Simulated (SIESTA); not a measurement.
System: CuI, space group F-43m (No. 216).

Starting cell:
```
CELL_PARAMETERS angstrom
0.00000 3.03150 3.03150
3.03150 0.00000 3.03150
3.03150 3.03150 0.00000
ATOMIC_POSITIONS crystal
I 0.00000 0.00000 0.00000
Cu 0.75000 0.75000 0.75000
```

How it was computed, with SIESTA 5.4.2: DFT in numerical atomic orbitals with pseudopotentials, non-collinear spins; energies at scaled volumes of the given cell, shape and fractions fixed, counted from the fit's minimum, third-order Birch-Murnaghan fit. Level: optB88-vdW, spin-orbit coupling, noncollinear. Hubbard U: Cu d 4.5 eV.

k mesh 6×6×6; occupations Fermi–Dirac; smearing width 0.05 eV; potentials PseudoDojo 0.4 standard NC; program settings basis DZP, mesh cutoff 800 Ry.

Describe the result: the energy and pressure against volume. The volume takes the values 26.19, 26.75, 27.30, 27.86, 28.42, 28.97, 29.53 Å³/atom.

A third-order Birch–Murnaghan fit gives V0 = 27.65 Å³/atom, B0 = 50 GPa and B′ = 5.2. The energy is 13.59 meV/atom at volume 26.19 Å³/atom and 17.37 meV/atom at 29.53 Å³/atom; the lowest computed point is at volume 27.86 Å³/atom (0.26 meV/atom). The pressure falls from 3.13 GPa at volume 26.19 Å³/atom to −2.83 GPa at 29.53 Å³/atom, and changes sign near 27.66 Å³/atom.

```csv
volume (Å³/atom),energy (meV/atom),pressure (GPa)
26.19,13.59,3.13
26.75,4.97,1.85
27.30,0.71,0.65
27.86,0.26,-0.35
28.42,3.14,-1.29
28.97,8.85,-2.06
29.53,17.37,-2.83
```

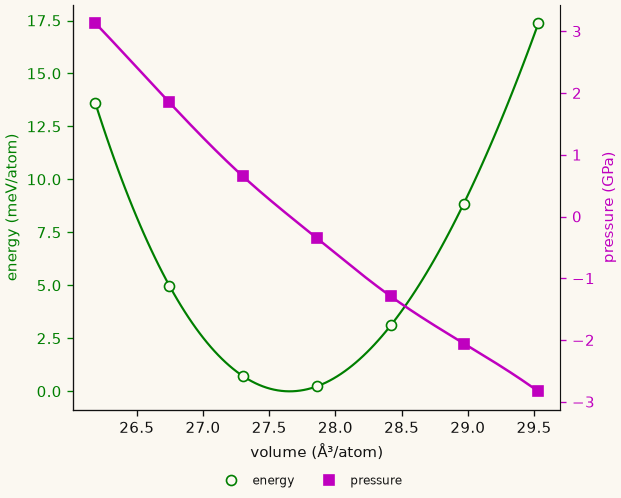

Limits of the calculation: short basis over semicore shells.

Time and hardware: the optB88-vdW+U equation of state with spin-orbit coupling behind this (2 atoms in its input) needed 8.1 min on one thread of Arm Neoverse V2. The host was shared with other jobs, which can slow a run.
